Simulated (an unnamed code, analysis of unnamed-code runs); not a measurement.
**MgH2 (P4_2/mnm): V_H, q = +1**

Aim: the structure, spin and electronic states of V_H in MgH2 (P4_2/mnm) with charge +1. The model is a cell of 72 host atoms with 1 H taken out.

Calculated with the unnamed code; plane-wave PAW DFT, PBE; relaxation and single points of a defect supercell at fixed charge in a uniform background.

**1. The structure**

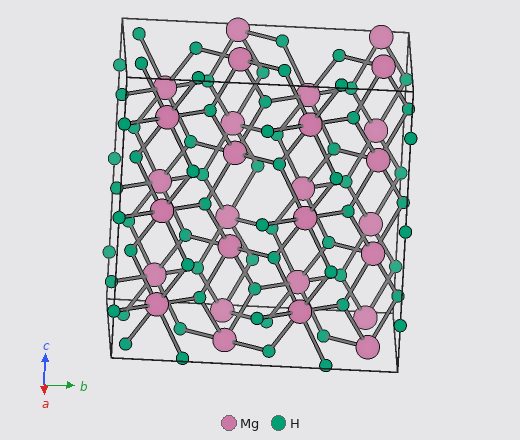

The cell as given, slightly off an axis (magnesium pink, hydrogen teal). Bonds to atoms that aren't drawn are left out. Some periodic images of atoms are drawn too.

The cell holds 71 atoms: 24 Mg and 47 H. Its edges and angles: a = 9.032 Å, b = 9.032 Å, c = 9.039 Å, α = 90.0°, β = 90.0°, γ = 90.0°. It derives from MgH2 (space group P4_2/mnm). Nearest the centre at fractional (0.402, 0.598, 0.500): Mg25 at 1.94 Å, Mg67 at 1.96 Å, Mg61 at 1.96 Å, H47 at 2.50 Å, H70 at 2.76 Å, H64 at 2.76 Å, H9 at 2.76 Å, H15 at 2.76 Å. The cell carries charge +1.

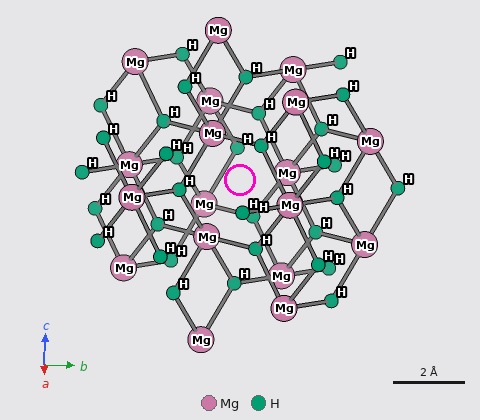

The atoms within 5 Å of the centre. A ring marks the centre wherever it is empty.

As a file:

```xyz
71
Lattice="9.0325 0.0000 0.0000 0.0000 9.0325 0.0000 0.0000 0.0000 9.0391" Properties=species:S:1:pos:R:3 pbc="T T T"
Mg    2.2581    2.2581    1.5065
Mg    0.0000    0.0000    0.0000
H     3.1418    3.1418    0.0000
H     3.6326    0.8836    1.5065
H     1.3745    1.3745    0.0000
H     0.8836    3.6326    1.5065
Mg    2.2581    2.2581    4.5196
Mg    0.0000    0.0000    3.0130
H     3.1418    3.1418    3.0130
H     3.6326    0.8836    4.5196
H     1.3745    1.3745    3.0130
H     0.8836    3.6326    4.5196
Mg    2.2581    2.2581    7.5326
Mg    0.0000    0.0000    6.0261
H     3.1418    3.1418    6.0261
H     3.6326    0.8836    7.5326
H     1.3745    1.3745    6.0261
H     0.8836    3.6326    7.5326
Mg    2.2581    6.7744    1.5065
Mg    0.0000    4.5162    0.0000
H     3.1418    7.6580    0.0000
H     3.6326    5.3999    1.5065
H     1.3745    5.8907    0.0000
H     0.8836    8.1489    1.5065
Mg    2.2581    6.7744    4.5196
Mg    0.0000    4.5162    3.0130
H     3.1418    7.6580    3.0130
H     1.3745    5.8907    3.0130
H     0.8836    8.1489    4.5196
Mg    2.2581    6.7744    7.5326
Mg    0.0000    4.5162    6.0261
H     3.1418    7.6580    6.0261
H     3.6326    5.3999    7.5326
H     1.3745    5.8907    6.0261
H     0.8836    8.1489    7.5326
Mg    6.7744    2.2581    1.5065
Mg    4.5162    0.0000    0.0000
H     7.6580    3.1418    0.0000
H     8.1489    0.8836    1.5065
H     5.8907    1.3745    0.0000
H     5.3999    3.6326    1.5065
Mg    6.7744    2.2581    4.5196
Mg    4.5162    0.0000    3.0130
H     7.6580    3.1418    3.0130
H     8.1489    0.8836    4.5196
H     5.8907    1.3745    3.0130
H     5.3999    3.6326    4.5196
Mg    6.7744    2.2581    7.5326
Mg    4.5162    0.0000    6.0261
H     7.6580    3.1418    6.0261
H     8.1489    0.8836    7.5326
H     5.8907    1.3745    6.0261
H     5.3999    3.6326    7.5326
Mg    6.7744    6.7744    1.5065
Mg    4.5162    4.5162    0.0000
H     7.6580    7.6580    0.0000
H     8.1489    5.3999    1.5065
H     5.8907    5.8907    0.0000
H     5.3999    8.1489    1.5065
Mg    6.7744    6.7744    4.5196
Mg    4.5162    4.5162    3.0130
H     7.6580    7.6580    3.0130
H     8.1489    5.3999    4.5196
H     5.8907    5.8907    3.0130
H     5.3999    8.1489    4.5196
Mg    6.7744    6.7744    7.5326
Mg    4.5162    4.5162    6.0261
H     7.6580    7.6580    6.0261
H     8.1489    5.3999    7.5326
H     5.8907    5.8907    6.0261
H     5.3999    8.1489    7.5326
```

The host's dielectric constants go in as inputs: (4.16, 4.16, 4.21) for the electrons alone, (11.89, 11.89, 8.50) with the ions, from a response run on this crystal (DFPT, PBEsol) at that run's own cell.

The cell's shortest repeat is 9.0 Å.

**2. Geometry, PBE**

Each atom starts 0.05 Å or so off its site in a random direction: a symmetric start keeps its symmetry, and would miss off-centre moves and Jahn–Teller distortions. Forces are taken at the zone centre alone. The cell holds 1 electron fewer than the neutral one, with a uniform background that keeps it neutral on the whole.

Input file qp1.relax_smeared/input.yaml:

```yaml
crystal:
  lattice:
    - [4.51624632, 0.0, 0.0]
    - [0.0, 4.51624632, 0.0]
    - [0.0, 0.0, 3.01304723]
  atoms:
    - { symbol: Mg, position: [0.5, 0.5, 0.5] }
    - { symbol: Mg, position: [0.0, 0.0, 0.0] }
    - { symbol: H, position: [0.69565655, 0.69565655, 0.0] }
    - { symbol: H, position: [0.80434345, 0.19565655, 0.5] }
    - { symbol: H, position: [0.30434345, 0.30434345, 0.0] }
    - { symbol: H, position: [0.19565655, 0.80434345, 0.5] }
  supercell: [2, 2, 3]
  defects: [{ vacancy: 27 }]
total_charge: 1
basis:
  ecutwfc: 420
  xc_grid: 2
hamiltonian:
  xc: pbe
kpoints:
  mp_grid: { grid: [1, 1, 1] }
scf:
  occupations: { method: fermi_dirac, width: 0.01 }
  max_iter: 60
output:
  forces: true
  charged_corrections: { epsilon: [4.16, 4.16, 4.21], static_epsilon: [11.89, 11.89, 8.5] }
relax:
  f_tol: 0.01
  max_steps: 80
  random_displacement: { amplitude: 0.05, seed: 7 }
checkpoint:
  write: "../qp1.relax_smeared.run"
  compress: false
  write_wavefunctions: true
  write_every: 100000
```

Run with:

```
dft run input.yaml --threads 4 --pin off --max-ram 7536MiB --backend cpu --events-out ev --progress --plain --runs-dir out
```

Numbers of over 12 decimals in the logs are rounded to 6 here.

What it wrote:

```text
[... repeated set-up lines and file paths are left out, and long positions are rounded to six places ...]
Engine: dft, x86_64-unknown-linux-gnu
Pseudopotentials: kind: paw
Pseudopotential: Mg, paw, valence charge 10, recommended cutoff 420 eV (normal), Mg.paw
Pseudopotential: H, paw, valence charge 1, recommended cutoff 420 eV (normal), H.paw
Functional definition: PBE
  parameter kappa = 0.804
  parameter beta = 0.066725
  exchange = pbe_x(kappa = kappa, mu = beta*pi^2/3)
  correlation = pbe_c(beta = beta)
Crystal: 71 atoms, lattice volume = 737.467 Å³
Basis set: ecut = 420 eV, 14371 PW (Γ), exchange–correlation on 128×128×128 points (8 copies of the dense FFT grid, shifted against one another)
Bands: 214, of which v1, the nominal top of the filled ones, is band 143 counted from 1 (142 counted from 0)
Symmetry: 1 space group operations
k-points: 1
Non-local potential: Mg, projectors of the file, l = 0: 3, l = 1: 2, l = 2: 1
Non-local potential: H, projectors of the file, l = 0: 2, l = 1: 1
PAW form: soft (Blöchl's): semilocal exchange-correlation on the pseudo side does not see the compensation charge
PAW one-centre angular grid: Mg, 110 points (default); XC on 64 Gauss nodes
PAW one-centre angular grid: H, 110 points (default); XC on 64 Gauss nodes
Initial density: superposition of atomic densities (neutral atoms scaled as one to the charged cell's electrons: chi_scale 0, normalization atom), corrected by the library's trained network
Initial wavefunctions: pseudopotential atomic-orbital guess
Functional: x = pbe(κ = 0.804, μ = 0.219515), c = pbe(β = 0.066725)
SCF iter   1: F=—  HF=-46931.617589 eV  |F-HF|=—  |Δ(HF+E_count)|=         —  Δρ=8.60e-3  dr2=8.63e-1  ethr=1.77e-3  ⟨swp⟩=6.0  Hψ=973  notcnv=0  defer=24
preconditioner: auto → Resta (q_TF=auto, 2.330 Å⁻¹)  ε∞=2.8  [insulator: Δε(μ)=2.628 eV  Ē_g=9.894 eV  σ=0.010 eV  W_gap=1.00  n_scr=170 (ndim 8)  ℏωp=13.3 eV  f_vac=0.000  D(μ)=0.00/eV (n_scr^D=0)  ε∞_Penn≈2.8]
SCF iter   2: F=—  HF=-46931.361408 eV  |F-HF|=—  |Δ(HF+E_count)|=   2.56e-1  Δρ=4.03e-3  dr2=2.13e-1  ethr=3.02e-4  ⟨swp⟩=3.0  Hψ=252  notcnv=0  defer=67
SCF iter   3: F=—  HF=-46931.297689 eV  |F-HF|=—  |Δ(HF+E_count)|=   6.37e-2  Δρ=8.45e-4  dr2=9.00e-3  ethr=7.44e-5  ⟨swp⟩=5.0  Hψ=276  notcnv=0  defer=67
SCF iter   4: F=—  HF=-46931.297800 eV  |F-HF|=—  |Δ(HF+E_count)|=   1.11e-4  Δρ=2.22e-4  dr2=3.55e-4  ethr=3.15e-6  ⟨swp⟩=3.0  Hψ=272  notcnv=0  defer=67
SCF iter   5: F=—  HF=-46931.298260 eV  |F-HF|=—  |Δ(HF+E_count)|=   4.60e-4  Δρ=4.98e-5  dr2=2.45e-5  ethr=1.24e-7  ⟨swp⟩=2.0  Hψ=361  notcnv=0  defer=67
SCF iter   6: F=-46931.298286 eV  HF=-46931.298285 eV  |F-HF|=4.60e-7  |Δ(HF+E_count)|=   2.48e-5  Δρ=9.45e-6  dr2=6.38e-7  ethr=8.74e-10  ⟨swp⟩=4.0  Hψ=647  notcnv=0
SCF 1 converged in 6 iterations: F = -46931.298286 eV  dr2 = 6.38e-7
  greatest PAW one-centre occupation: 1.000 electrons in one spin orbital (limit 2), on the Mg atom at site 12 (counted from 0), in its partial waves of l = 0
relax step   1: F+E_penalty+E_count = -46931.29828563 eV  Δ(F+E_penalty+E_count) = +0.000e0 eV  max|allowed force component| = 1.491e0 eV/Å  Δτ_max = 0.0000 Å  (6 SCF iters, dr2 threshold 2.50e-6 eV, accepted)
[... the SCF cycles and remarks between the steps are left out from here to the last step ...]
relax step   2: F+E_penalty+E_count = -46932.31514315 eV  Δ(F+E_penalty+E_count) = -1.017e0 eV  max|allowed force component| = 2.842e-1 eV/Å  Δτ_max = 0.1944 Å  (5 SCF iters, dr2 threshold 1.00e-4 eV, accepted)
relax step   3: F+E_penalty+E_count = -46932.56112037 eV  Δ(F+E_penalty+E_count) = -2.460e-1 eV  max|allowed force component| = 6.924e-2 eV/Å  Δτ_max = 0.1695 Å  (6 SCF iters, dr2 threshold 5.05e-6 eV, accepted)
relax step   4: F+E_penalty+E_count = -46932.57105060 eV  Δ(F+E_penalty+E_count) = -9.930e-3 eV  max|allowed force component| = 6.537e-3 eV/Å  Δτ_max = 0.0349 Å  (5 SCF iters, dr2 threshold 3.00e-7 eV, accepted)
iter 1 solved again at ethr=1.44e-11 eV; its pass at ethr=3.10e-3 eV (dr2=4.13e-8 eV) is discarded
SCF iter   1: F=—  HF=-46932.571181 eV  |F-HF|=—  |Δ(HF+E_count)|=         —  Δρ=2.58e-6  dr2=4.17e-8  ethr=1.44e-11  ⟨swp⟩=2.0  Hψ=600  notcnv=0  defer=67
SCF iter   2: F=—  HF=-46932.571051 eV  |F-HF|=—  |Δ(HF+E_count)|=   1.31e-4  Δρ=1.26e-6  dr2=1.44e-8  ethr=1.44e-11  ⟨swp⟩=4.0  Hψ=612  notcnv=0
SCF iter   3: F=-46932.571051 eV  HF=-46932.571051 eV  |F-HF|=5.91e-9  |Δ(HF+E_count)|=   1.76e-8  Δρ=5.51e-7  dr2=3.61e-9  ethr=5.04e-12  ⟨swp⟩=2.0  Hψ=508  notcnv=0
SCF 5 converged in 3 iterations: F = -46932.571051 eV  dr2 = 3.61e-9
relax step   5: F+E_penalty+E_count = -46932.57105062 eV  Δ(F+E_penalty+E_count) = -1.527e-8 eV  max|allowed force component| = 6.544e-3 eV/Å  Δτ_max = 0.0000 Å  (3 SCF iters, accepted)
NSCF: frozen V_eff on 1 k-points
the band table was solved once a step of the walk had ended and its energy, with any forces and stress, was formed, with the checks that follow a solve (971 applications of the Hamiltonian). They found nothing against the state; [...]
SCF converged after 3 iterations
Free energy (F): -46932.571051 eV
Harris-Foulkes:  -46932.571051 eV  (|F-HF|=5.91e-9)
Internal energy: -46932.571051 eV  (E = F + TS)
E sigma→0 (E₀):  -46932.571051 eV
Fermi energy:    3.462087 eV
--- Per-component energies (eV) ---
  E_band       = -9025.640448
  E_kinetic    = 2477.484448
  E_local      = -41567.631504  (includes V_loc(G=0)·N_el)
  E_nonlocal   = 2349.208253
  E_hartree    = 14932.924513
  E_xc         = -1124.939458
  E_vxc        = -1451.585053  (∫ρ·V_xc dr)
  E_paw        = -7039.804408  (= ΣΔE_a)
  E_vpaw       = -698.904280  (= ΣTr[D̂ρ^β])
  E_aug_tail   = -0.060894  (compensation charges beyond the density's cutoff)
  E_ewald      = -16959.752001
  E_smearing   = -0.000000  (= −TS)
  E_closure    = 0.000000  (closes the sum)
  E_deformation_potential = 9.906736  (in the stress; not in F)
  Σ components = -46932.571051   (vs F -46932.571051, Δ=0.00e0)
--- Forces (eV/Å), atoms counted from 1 ---
  atom   1  Mg     0.00023479    -0.00159439    -0.00092741
  atom   2  Mg     0.00238516    -0.00249086     0.00021856
  [... 6 atoms left out ...]
  atom   9  H      0.00144325    -0.00110758    -0.00258083
  [... 5 atoms left out ...]
  atom  15  H      0.00202642    -0.00016675     0.00206473
  [... 9 atoms left out ...]
  atom  25  Mg     0.00428975    -0.00571980     0.00050521
  [... 2 atoms left out ...]
  atom  28  H      0.00157019     0.00047576     0.00146025
  [... 5 atoms left out ...]
  atom  34  H      0.00069850     0.00158934    -0.00035883
  [... 12 atoms left out ...]
  atom  47  H     -0.00279712     0.00365121     0.00140993
  [... 13 atoms left out ...]
  atom  61  Mg    -0.00047481     0.00066549    -0.00222044
  [... 2 atoms left out ...]
  atom  64  H      0.00186605    -0.00148732    -0.00170572
  [... 2 atoms left out ...]
  atom  67  Mg     0.00095956    -0.00130134     0.00245372
  [... 2 atoms left out ...]
  atom  70  H      0.00068599    -0.00120748     0.00153371
  [... 1 atom left out ...]
  max |Σ_I F_I| component: 4.02e-5 eV/Å
--- Charged-cell corrections in eV (Makov–Payne, q = +1.000 e, ε = [11.890, 11.890, 8.500]) ---
  F (periodic)     = -46932.571051  (uncorrected; the corrections below are reported, never added to it)
  E_corr1          = +0.210587  (monopole, q²α_M/2ε̄L, of the cell on which ε is isotropic)
  F Makov-Payne    = -46932.360463  (F + E_corr1; no measured alignment; for a localised charge, not one spread in a band: unchecked)
  no potential alignment in this run, which stands beside a crystal: run the host's input off dft write-host-input, and read the two finished runs by dft place-levels (neither reads a slab, a wire or a sheet, whose cell leaves a vacuum)
--- Band table (eV) ---
  k-point 0: bands = ["-72.0864", "-72.0856", "-72.0311", "-71.8464", [... 206 left out ...] "13.5816", "13.6165", "13.6379", "13.6896"]
--- Relaxed structure (5 steps of the walk, 5 accepted, 0 SCFs on fresh bases) ---
  F+E_penalty+E_count = -46932.57105062 eV   max|allowed force component| = 6.544e-3 eV/Å
  atoms:
    - { symbol: Mg, position: [0.249037, 0.249802, 0.166155] }
    - { symbol: Mg, position: [0.005848, -0.006009, -4.80034373208716e-5] }
    [... 6 atoms left out ...]
    - { symbol: H, position: [0.348609, 0.354687, 0.336032] }
    [... 5 atoms left out ...]
    - { symbol: H, position: [0.348578, 0.354683, 0.663899] }
    [... 9 atoms left out ...]
    - { symbol: Mg, position: [0.226567, 0.773340, 0.499944] }
    [... 2 atoms left out ...]
    - { symbol: H, position: [0.158606, 0.648461, 0.340898] }
    [... 5 atoms left out ...]
    - { symbol: H, position: [0.158796, 0.648303, 0.658908] }
    [... 12 atoms left out ...]
    - { symbol: H, position: [0.590072, 0.409625, 0.499950] }
    [... 13 atoms left out ...]
    - { symbol: Mg, position: [0.518813, 0.480993, 0.316682] }
    [... 2 atoms left out ...]
    - { symbol: H, position: [0.645118, 0.651197, 0.336012] }
    [... 2 atoms left out ...]
    - { symbol: Mg, position: [0.518705, 0.481115, 0.683178] }
    [... 2 atoms left out ...]
    - { symbol: H, position: [0.645181, 0.651188, 0.663887] }
    [... 1 atom left out ...]
```

Run time: 13 s. Hardware: 4 threads of Intel Xeon Platinum 8375C at 2.90GHz (Ice Lake), shared host; peak memory 1 GiB; 43 s of CPU time.

Step by step:

```csv
step,energy less that of the first step (eV),largest force component (eV/Å)
1,0.0000,1.4908
2,-1.0169,0.2842
3,-1.2628,0.0692
4,-1.2728,0.0065
5,-1.2728,0.0065
```

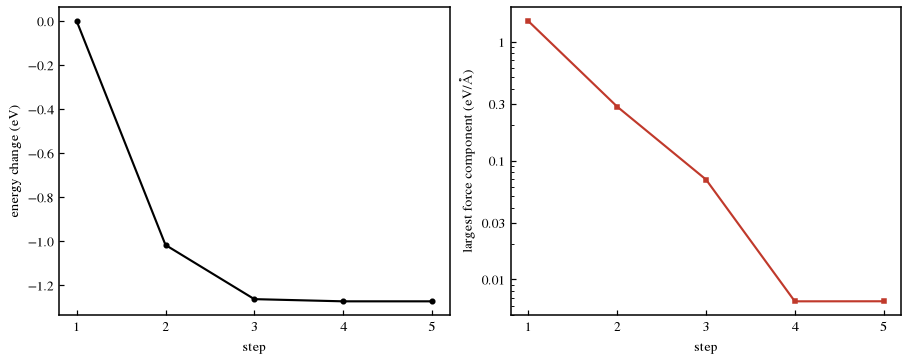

Energy and largest force along the relaxation.

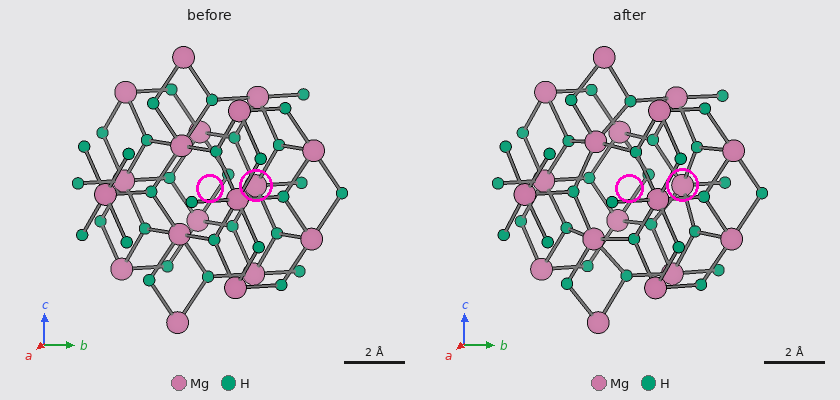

Before and after: the atoms that start within 5 Å of the centre. Mg25, which moves most, is ringed if it is among them. A ring with no atom in it marks the empty centre.

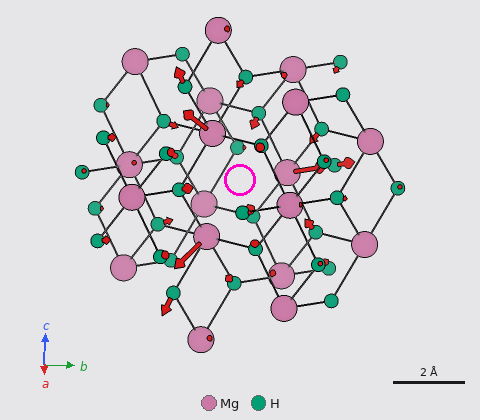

Displacements in the relaxation from the typed sites near the centre, exaggerated, the mean shift taken out; the longest in the cell stands for 0.30 Å. A ring marks the centre wherever it is empty.

The atoms that moved most (Å, from the sites as typed, ahead of the random displacement, the mean shift of all atoms taken out):

```csv
atom,dx,dy,dz,length
Mg25,-0.214,0.215,0.000,0.303
Mg61,0.168,-0.168,-0.150,0.281
Mg67,0.167,-0.167,0.150,0.279
H29,-0.116,0.113,0.000,0.162
H41,0.053,-0.054,-0.117,0.140
H53,0.053,-0.053,0.117,0.139
H47,-0.072,0.071,0.000,0.102
H34,0.057,-0.031,-0.070,0.096
```

The largest force component ends at 0.0065 eV/Å, within the tolerance of 0.01 eV/Å. The energy fell by 1.27 eV, counted from the randomly displaced start.

Neighbours of the ideal centre at the end:

```csv
atom,distance (Å)
Mg67,2.227
Mg61,2.229
Mg25,2.243
H47,2.402
H34,2.665
H27,2.666
H32,2.668
H28,2.668
H70,2.692
H64,2.692
H15,2.693
H9,2.693
```

(Continued in part 2 of 2.)

[Logs are printed without paths, hosts, clocks, repeated set-up lines and the standing remarks that a program may print on its own settings, such as how far it seeks lower states.]

[Hosts, paths, dates, database ids (printed as entryN), source tags and the programs' standing remarks are cut or masked in the printed files.]

[A defect's name tells the site on which it was built; relaxed atoms can leave that site.]

[For some hosts the program warned that the k-mesh of the response run may be too coarse for force constants and the static dielectric constant; such warnings are not shown here.]
